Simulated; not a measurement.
# Run report: ScIr, single-point calculation

- system: ScIr (P4/mmm, 2 atoms in the cell)
- method: DFT r2SCAN, scalar-relativistic, plane waves, PAW, no spin polarisation

The structure derives from an entry of the Crystallography Open Database. It belongs to a series of runs on one base structure; here: strain +0.030 along x and y, +0.000 along z, atoms carried along. Figures and captions count atoms from 1; the log counts them from 0 in places.

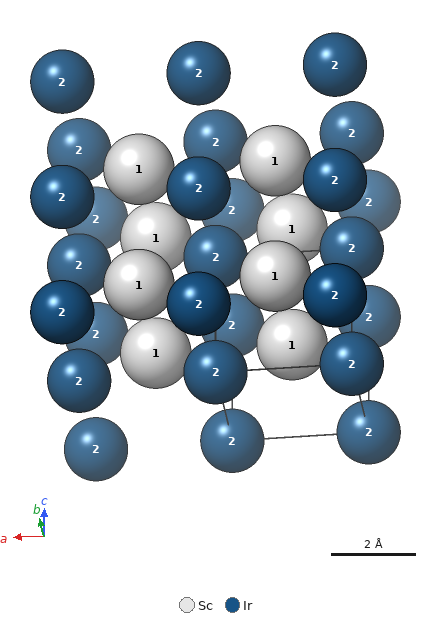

Fig. 1: The input geometry (spheres-only view of the cell of the calculation, repeated 2 × 2 × 2, seen at an oblique angle; atoms are numbered from 1 in the order of the input). An atom can appear more than once, as a periodic image.

## Input
```yaml
crystal:
  lattice:
    - [3.30218, 0.0, 0.0]
    - [0.0, 3.30218, 0.0]
    - [0.0, 0.0, 3.206]
  atoms:
    - { symbol: Sc, position: [0.5, 0.5, 0.5] }
    - { symbol: Ir, position: [0.0, 0.0, 0.0] }
basis:
  ecutwfc: 500
kpoints:
  mp_grid: { grid: [14, 14, 14] }
hamiltonian:
  xc: r2scan
scf:
  occupations: { method: gaussian, width: 0.15 }
output:
  forces: true
  stress: true
  eigenvalues: true
  write_density: true
  write_potential: true
  elf: true
  volumetric_format: npy
```

Machine: 1 thread of AMD EPYC (Zen 3), 32 GiB of memory available, shared host.

Command:
```bash
dft run input.yaml --threads 1 --pin off --max-ram 2560MiB --backend cpu --events-out ev --progress --plain --runs-dir out
```

## The program's output
```
Engine: dft, x86_64-unknown-linux-gnu
Pseudopotentials: kind: paw
Pseudopotential: Sc, paw, valence charge 11, recommended cutoff 500 eV (meta_gga), Sc.paw
Pseudopotential: Ir, paw, valence charge 17, recommended cutoff 500 eV (meta_gga), Ir.paw
Functional definition: r2SCAN
  parameter k0 = 0.174
  parameter k1 = 0.065
  parameter a1 = 4.9479
  exchange = r2scan_x(k0 = k0, k1 = k1, a1 = a1)
  correlation = r2scan_c
Crystal: 2 atoms, lattice volume = 34.959 Å³
Basis set: ecut = 500 eV, 891 PW (Γ), exchange–correlation on 100×100×96 points (64 copies of the dense FFT grid, shifted against one another)
Bands: 18, of which v1, the nominal top of the filled ones, is band 14 counted from 1 (13 counted from 0)
Symmetry: 16 space group operations
Space group: P4/mmm (ITA 123), of the structure as read, at distance tolerance 3.3e-5 Å
k-points: 288 of 2744
Non-local potential: Sc, projectors of the file, l = 0: 3, l = 1: 2, l = 2: 3, l = 3: 1
Non-local potential: Ir, projectors of the file, l = 0: 3, l = 1: 2, l = 2: 2, l = 3: 1
PAW form: soft (Blöchl's): semilocal exchange-correlation on the pseudo side does not see the compensation charge
PAW frozen core: Sc, regenerated for the run's functional (the file was generated under x = pbe(κ = 0.804, μ = 0.2195149727645171), c = pbe(β = 0.06672455060314922))
PAW frozen core: Ir, regenerated for the run's functional (the file was generated under x = pbe(κ = 0.804, μ = 0.2195149727645171), c = pbe(β = 0.06672455060314922))
PAW one-centre angular grid: Sc, 590 points (default); XC on 160 Gauss nodes
PAW one-centre angular grid: Ir, 590 points (default); XC on 160 Gauss nodes
Initial density: superposition of atomic densities (neutral atoms: chi_scale 0, normalization atom), corrected by the library's trained network
Initial wavefunctions: pseudopotential atomic-orbital guess
Functional: x = r2scan, c = r2scan; τ floored in thin density (d = 2e-4 eV/Å³)
SCF iter   1: F=—  HF=-14091.487889 eV  |F-HF|=—  |Δ(HF+E_count)|=         —  Δρ=1.74e-2  dr2=1.70e-1  dr2_τ=5.47e-2  ethr=1.77e-3  ⟨swp⟩=3.9  Hψ=20564  notcnv=0
preconditioner: auto → none  [metal: Δε(μ)=0.006 eV  Ē_g=5.552 eV  σ=0.150 eV  W_gap=0.02  n_scr=6 (ndim 8)  ℏωp=21.8 eV  f_vac=0.000  D(μ)=0.96/eV (n_scr^D=6)  sad-step TF]
SCF iter   2: F=—  HF=-14091.513702 eV  |F-HF|=—  |Δ(HF+E_count)|=   2.58e-2  Δρ=6.46e-3  dr2=7.98e-3  dr2_τ=9.96e-3  ethr=6.06e-4  ⟨swp⟩=2.0  Hψ=8575  notcnv=0
SCF iter   3: F=—  HF=-14091.514951 eV  |F-HF|=—  |Δ(HF+E_count)|=   1.25e-3  Δρ=2.70e-3  dr2=8.04e-4  dr2_τ=2.51e-4  ethr=2.85e-5  ⟨swp⟩=3.0  Hψ=8879  notcnv=0
SCF iter   4: F=—  HF=-14091.515522 eV  |F-HF|=—  |Δ(HF+E_count)|=   5.72e-4  Δρ=1.41e-3  dr2=5.33e-4  dr2_τ=7.30e-5  ethr=2.87e-6  ⟨swp⟩=2.1  Hψ=6759  notcnv=0
SCF iter   5: F=—  HF=-14091.515558 eV  |F-HF|=—  |Δ(HF+E_count)|=   3.61e-5  Δρ=2.38e-4  dr2=8.65e-6  dr2_τ=1.74e-6  ethr=1.90e-6  ⟨swp⟩=2.3  Hψ=7134  notcnv=0
SCF iter   6: F=—  HF=-14091.515570 eV  |F-HF|=—  |Δ(HF+E_count)|=   1.19e-5  Δρ=1.70e-5  dr2=1.18e-7  dr2_τ=1.17e-8  ethr=3.09e-8  ⟨swp⟩=2.1  Hψ=7054  notcnv=0
SCF iter   7: F=-14091.515570 eV  HF=-14091.515570 eV  |F-HF|=2.76e-9  |Δ(HF+E_count)|=   2.05e-8  Δρ=2.57e-6  dr2=8.65e-10  dr2_τ=2.72e-10  ethr=3.57e-10  ⟨swp⟩=7.5  Hψ=29781  notcnv=0
SCF 1 converged in 7 iterations: F = -14091.515570 eV  dr2 = 8.65e-10
  greatest PAW one-centre occupation: 1.000 electrons in one spin orbital (limit 2), on the Ir atom at site 1 (counted from 0), in its partial waves of l = 1
SCF converged after 7 iterations
Free energy (F): -14091.515570 eV
Harris-Foulkes:  -14091.515570 eV  (|F-HF|=2.76e-9)
Internal energy: -14091.506062 eV  (E = F + TS)
E sigma→0 (E₀):  -14091.510816 eV
Entropy (-TS):   -0.009508 eV (-4.754 meV/atom)
Fermi energy:    16.772511 eV
--- Per-component energies (eV) ---
  E_band       = -334.196168
  E_kinetic    = 884.058380
  E_local      = -2110.456707  (includes V_loc(G=0)·N_el)
  E_nonlocal   = 154.730221
  E_hartree    = 772.016717
  E_xc         = -356.245616
  E_vxc        = -476.332074  (∫ρ·V_xc dr)
  E_paw        = -10213.301252  (= ΣΔE_a)
  E_vpaw       = -360.620910  (= ΣTr[D̂ρ^β])
  E_aug_tail   = -0.000006  (compensation charges beyond the density's cutoff)
  E_vtau       = 30.391290  (kinetic-family band-sum trace: ∫τ·v_τ [+ j·A + Jᵃ·Aᵃ] dr)
  E_ewald      = -3221.752413
  E_core_change = -0.555385  (= ΣΔE_core)
  E_smearing   = -0.009508  (= −TS)
  E_closure    = -0.000000  (closes the sum)
  Σ components = -14091.515570   (vs F -14091.515570, Δ=0.00e0)
--- Forces (eV/Å), atoms counted from 1 ---
  atom   1  Sc    -0.00000000    -0.00000000    -0.00000000
  atom   2  Ir     0.00000000     0.00000000     0.00000000
  max |Σ_I F_I| component: 3.00e-29 eV/Å
--- Stress (GPa, compression-positive) ---
       -9.667998      -0.000000       0.000000
       -0.000000      -9.667998      -0.000000
        0.000000      -0.000000      -6.197622
  P = ⅓ Tr σ = -8.5112 GPa (-85.112 kbar)
--- Band table (eV; the first three rows and the last of 288) ---
  k-point 0: bands = ["-77.1399", "-34.6976", "-33.3904", "-33.3904", "-33.3697", "-12.2378", "-12.2378", "-12.2301", "8.7415", "12.0904", "12.1239", "14.8227", "15.0369", "15.0369", "19.0922", "19.3898", "21.1105", "21.1105"]
  k-point 1: bands = ["-77.1398", "-34.6976", "-33.3900", "-33.3900", "-33.3720", "-12.2448", "-12.2371", "-12.2371", "8.8457", "12.1325", "12.1949", "14.8474", "15.0014", "15.0014", "19.1292", "19.3008", "20.8539", "20.8539"]
  k-point 2: bands = ["-77.1395", "-34.6977", "-33.3890", "-33.3890", "-33.3783", "-12.2856", "-12.2351", "-12.2351", "9.1498", "12.2553", "12.3988", "14.9038", "14.9038", "14.9185", "19.0483", "19.2174", "20.3000", "20.3000"]
  k-point 287: bands = ["-77.1349", "-34.6357", "-33.4353", "-33.4319", "-33.4319", "-12.4629", "-12.4020", "-12.4020", "13.0683", "13.0683", "13.1704", "15.7931", "15.7931", "15.9380", "16.6031", "16.7855", "21.1412", "21.1999"]
```

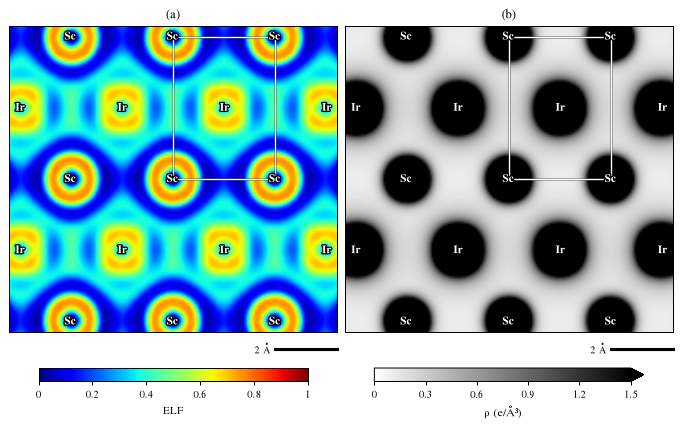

Fig. 2: (a) electron localisation function; (b) valence electron density on the (101̄) plane of the conventional cell. Sc–Ir (2.83 Å): ρ at the midpoint is about 0.28 e/Å³, with its minimum of 0.23 e/Å³ about 1.2 Å from Sc; the ELF is about 0.30 at the midpoint (no localised pair between them). Sc–Sc (3.30 Å): ρ is about 0.11 e/Å³ halfway; the ELF is about 0.15 at the midpoint; no localised pair between them. Ir–Ir (3.30 Å): the density is about 0.23 e/Å³ at the midpoint; the ELF is about 0.45 at the midpoint; no shared electron pair. Away from the nuclei the density in this plane falls to 0.11 e/Å³ at its lowest. The strong features right at Sc and Ir lie inside the PAW spheres (semicore, d or f shells) and say nothing about bonding. In a PAW calculation such maps are meaningful between the atoms, not at the nuclei.

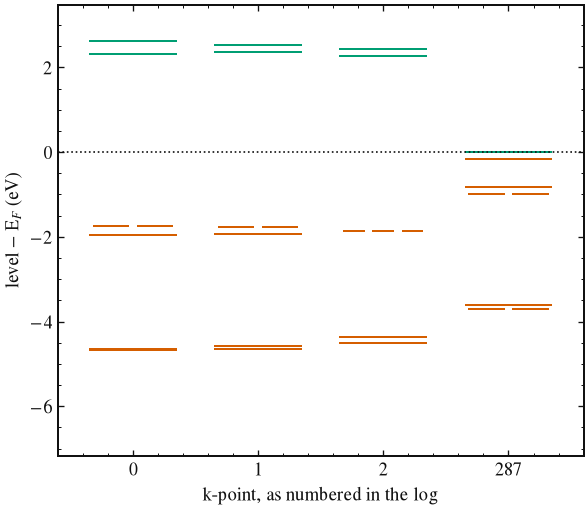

Fig. 3: Kohn–Sham levels near the Fermi level (dotted) at the few k-points that the log prints; levels within 0.02 eV of each other stand side by side. The system is metallic on the full mesh.

## Summary

| quantity | value |
| --- | --- |
| outcome | converged |
| space group (tolerance 0.01 Å) | P4/mmm (123) |
| electrons treated | 28 |
| free energy | −14091.5156 eV |
| Fermi energy | 16.773 eV |
| gap on the k-point mesh | none (metallic) |
| pressure | −8.51 GPa |
| largest force (length of the vector) | under 0.001 eV/Å |
| wall time | 23 s |
| peak memory | 0.58 GiB |

## Notes

Spin–orbit coupling is left out, which matters for Ir. The cell is under a tension of 8.5 GPa at this level, so it is not at its equilibrium volume.
